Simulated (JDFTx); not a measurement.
# Band-structure run of Sn

System: Sn (Fd-3m, 2 atoms in the cell).
Method: Kohn-Sham DFT of a periodic cell, LDA, PseudoDojo-SR-LDA-0.4.1-standard, no spin polarisation (JDFTx 1.7.0 (patched build)).

The structure derives from an entry of the Crystallography Open Database.

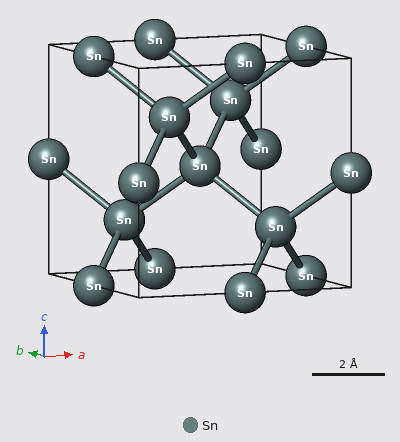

**Figure 1.** The structure (ball-and-stick view of the cell 4 times as large as that of the calculation, set on its symmetry axes, seen slightly off an axis). An atom can appear more than once, as a periodic image. Near neighbours in the periodic cell (some may lie outside the picture): Sn has 4 Sn at 2.80 Å.

Results in brief:

```csv
quantity,value
outcome,converged
space group (tolerance 0.01 Å),Fd-3m (227)
electrons treated,28
gap on the band path,0.00 eV
hardware,"1 thread of Intel Xeon @ 2.90GHz (Ice Lake), 192 GiB of memory available, shared host"
wall time,64 s
peak memory,0.15 GiB
```

The input:
```
lattice \
    0.0000000000     6.1101323590     6.1101323590 \
    6.1101323590     0.0000000000     6.1101323590 \
    6.1101323590     6.1101323590     0.0000000000
coords-type Lattice
ion Sn     0.7500000000     0.7500000000     0.7500000000 1
ion Sn     0.5000000000     0.5000000000     0.5000000000 1

ion-species pseudo/Sn.upf
elec-cutoff 36 288
elec-ex-corr lda-PW
elec-smearing Fermi 0.0018374661
elec-n-bands 21
electronic-minimize nIterations 30 energyDiffThreshold 1e-06
davidson-band-ratio 1.3
forces-output-coords Cartesian
include path.kpoints
symmetries none
fix-electron-density run.$VAR

dump-name bands.$VAR
dump End Ecomponents EigStats BandEigs Kpoints Forces
```

File path.kpoints:
```
kpoint +0.0000000000 +0.0000000000 +0.0000000000 0.020000000000
kpoint +0.0714285714 +0.0000000000 +0.0714285714 0.020000000000
kpoint +0.1428571429 +0.0000000000 +0.1428571429 0.020000000000
kpoint +0.2142857143 +0.0000000000 +0.2142857143 0.020000000000
kpoint +0.2857142857 +0.0000000000 +0.2857142857 0.020000000000
kpoint +0.3571428571 +0.0000000000 +0.3571428571 0.020000000000
kpoint +0.4285714286 +0.0000000000 +0.4285714286 0.020000000000
kpoint +0.5000000000 +0.0000000000 +0.5000000000 0.020000000000
kpoint +0.5000000000 +0.0833333333 +0.5833333333 0.020000000000
kpoint +0.5000000000 +0.1666666667 +0.6666666667 0.020000000000
kpoint +0.5000000000 +0.2500000000 +0.7500000000 0.020000000000
kpoint +0.4375000000 +0.3125000000 +0.7500000000 0.020000000000
kpoint +0.3750000000 +0.3750000000 +0.7500000000 0.020000000000
kpoint +0.3281250000 +0.3281250000 +0.6562500000 0.020000000000
kpoint +0.2812500000 +0.2812500000 +0.5625000000 0.020000000000
kpoint +0.2343750000 +0.2343750000 +0.4687500000 0.020000000000
kpoint +0.1875000000 +0.1875000000 +0.3750000000 0.020000000000
kpoint +0.1406250000 +0.1406250000 +0.2812500000 0.020000000000
kpoint +0.0937500000 +0.0937500000 +0.1875000000 0.020000000000
kpoint +0.0468750000 +0.0468750000 +0.0937500000 0.020000000000
kpoint +0.0000000000 +0.0000000000 +0.0000000000 0.020000000000
kpoint +0.0833333333 +0.0833333333 +0.0833333333 0.020000000000
kpoint +0.1666666667 +0.1666666667 +0.1666666667 0.020000000000
kpoint +0.2500000000 +0.2500000000 +0.2500000000 0.020000000000
kpoint +0.3333333333 +0.3333333333 +0.3333333333 0.020000000000
kpoint +0.4166666667 +0.4166666667 +0.4166666667 0.020000000000
kpoint +0.5000000000 +0.5000000000 +0.5000000000 0.020000000000
kpoint +0.5250000000 +0.4500000000 +0.5250000000 0.020000000000
kpoint +0.5500000000 +0.4000000000 +0.5500000000 0.020000000000
kpoint +0.5750000000 +0.3500000000 +0.5750000000 0.020000000000
kpoint +0.6000000000 +0.3000000000 +0.6000000000 0.020000000000
kpoint +0.6250000000 +0.2500000000 +0.6250000000 0.020000000000
kpoint +0.5625000000 +0.2500000000 +0.6875000000 0.020000000000
kpoint +0.5000000000 +0.2500000000 +0.7500000000 0.020000000000
kpoint +0.5000000000 +0.2916666667 +0.7083333333 0.020000000000
kpoint +0.5000000000 +0.3333333333 +0.6666666667 0.020000000000
kpoint +0.5000000000 +0.3750000000 +0.6250000000 0.020000000000
kpoint +0.5000000000 +0.4166666667 +0.5833333333 0.020000000000
kpoint +0.5000000000 +0.4583333333 +0.5416666667 0.020000000000
kpoint +0.5000000000 +0.5000000000 +0.5000000000 0.020000000000
kpoint +0.4791666667 +0.4791666667 +0.5416666667 0.020000000000
kpoint +0.4583333333 +0.4583333333 +0.5833333333 0.020000000000
kpoint +0.4375000000 +0.4375000000 +0.6250000000 0.020000000000
kpoint +0.4166666667 +0.4166666667 +0.6666666667 0.020000000000
kpoint +0.3958333333 +0.3958333333 +0.7083333333 0.020000000000
kpoint +0.3750000000 +0.3750000000 +0.7500000000 0.020000000000
kpoint +0.6250000000 +0.2500000000 +0.6250000000 0.020000000000
kpoint +0.5833333333 +0.1666666667 +0.5833333333 0.020000000000
kpoint +0.5416666667 +0.0833333333 +0.5416666667 0.020000000000
kpoint +0.5000000000 +0.0000000000 +0.5000000000 0.020000000000
```

Run as:
```bash
jdftx -c 1 -i bands.in -o bands.out
```

Log:
```
*************** JDFTx 1.7.0 (patched build) ***************

Input parsed successfully to the following command list (including defaults):
[... the input with its defaults ...]

---------- Initializing the Grid ----------
R =
[            0      6.11013      6.11013  ]
[      6.11013            0      6.11013  ]
[      6.11013      6.11013            0  ]
unit cell volume = 456.228
G =
[  -0.514161   0.514161   0.514161  ]
[   0.514161  -0.514161   0.514161  ]
[   0.514161   0.514161  -0.514161  ]
Minimum fftbox size, Smin = [  68  68  68  ]
Chosen fftbox size, S = [  70  70  70  ]

---------- Initializing tighter grid for wavefunction operations ----------
R =
[            0      6.11013      6.11013  ]
[      6.11013            0      6.11013  ]
[      6.11013      6.11013            0  ]
unit cell volume = 456.228
G =
[  -0.514161   0.514161   0.514161  ]
[   0.514161  -0.514161   0.514161  ]
[   0.514161   0.514161  -0.514161  ]
Minimum fftbox size, Smin = [  48  48  48  ]
Chosen fftbox size, S = [  48  48  48  ]

---------- Exchange Correlation functional ----------
Initalized Slater LDA exchange.
Initalized Perdew-Wang LDA correlation.

---------- Setting up pseudopotentials ----------
Width of ionic core gaussian charges (only for fluid interactions / plotting) set to 0

Reading pseudopotential file 'pseudo/Sn.upf':
  'Sn' pseudopotential, 'SLA  PW   NOGX NOGC' functional
  Generated using ONCVPSP code by D. R. Hamann
  14 valence electrons, 3 orbitals, 6 projectors, 1001 radial grid points, with lMax = 2
    4D    l: 2   occupation: 10.0   eigenvalue: -0.951956
    5S    l: 0   occupation:  2.0   eigenvalue: -0.397282
    5P    l: 1   occupation:  2.0   eigenvalue: -0.142135
  Core radius for overlap checks: 2.33 bohrs.

Initialized 1 species with 2 total atoms.

Folded 50 k-points by 1x1x1 to 50 k-points.

---------- Setting up k-points, bands, fillings ----------
No reducable k-points.
Computing the number of bands and number of electrons
Calculating initial fillings.
nElectrons:  28.000000   nBands: 21   nStates: 50

----- Setting up reduced wavefunction bases (one per k-point) -----
average nbasis = 4708.260 , ideal nbasis = 4706.842

---------- Setting up ewald sum ----------
Optimum gaussian width for ewald sums = 2.775116 bohr.
Real space sum over 1331 unit cells with max indices [  5  5  5  ]
Reciprocal space sum over 2197 terms with max indices [  6  6  6  ]

---------- Allocating electronic variables ----------
Reading n from file 'run.n' ... done
Initializing wave functions:  linear combination of atomic orbitals
Note: number of bands (21) exceeds available atomic orbitals (18)

----------- Band structure minimization -------------
Minimization will be done independently for each quantum number.

---- Minimization of quantum number:     0  [ +0.0000000 +0.0000000 +0.0000000 ]  0.040000000 ----
BandDavidson: Iter:   0  Eband: -0.028853792504919
BandDavidson: Iter:   1  Eband: -0.043342035938130  dEband: -1.448824e-02
BandDavidson: Iter:   2  Eband: -0.046399649341709  dEband: -3.057613e-03
BandDavidson: Iter:   3  Eband: -0.047300703275308  dEband: -9.010539e-04
[... 641 lines of inner loops ...]
BandDavidson: Iter:   7  Eband: -0.033804144761912  dEband: -1.378223e-06
BandDavidson: Iter:   8  Eband: -0.033804606496366  dEband: -4.617345e-07
BandDavidson: Converged (dEband<1.000000e-06)
	FillingsUpdate:  mu: +0.291285007  nElectrons: 28.000000
WARNING: these k-points are no uniform mesh, so that mu and the fillings of partly filled bands are only those of these points: take mu from the calculation that made the density or potential.

Dumping 'bands.eigStats' ...
	eMin: -0.508770 at state 13 ( [ +0.328125 +0.328125 -0.343750 ] spin 0 )
	HOMO: +0.291255 at state 19 ( [ +0.046875 +0.046875 +0.093750 ] spin 0 )
	mu  : +0.291285
	LUMO: +0.292570 at state 24 ( [ +0.333333 +0.333333 +0.333333 ] spin 0 )
	eMax: +0.689804 at state 45 ( [ +0.375000 +0.375000 -0.250000 ] spin 0 )
	HOMO-LUMO gap: +0.001315
	Optical gap  : +0.018434 at state 19 ( [ +0.046875 +0.046875 +0.093750 ] spin 0 )
Done!
```
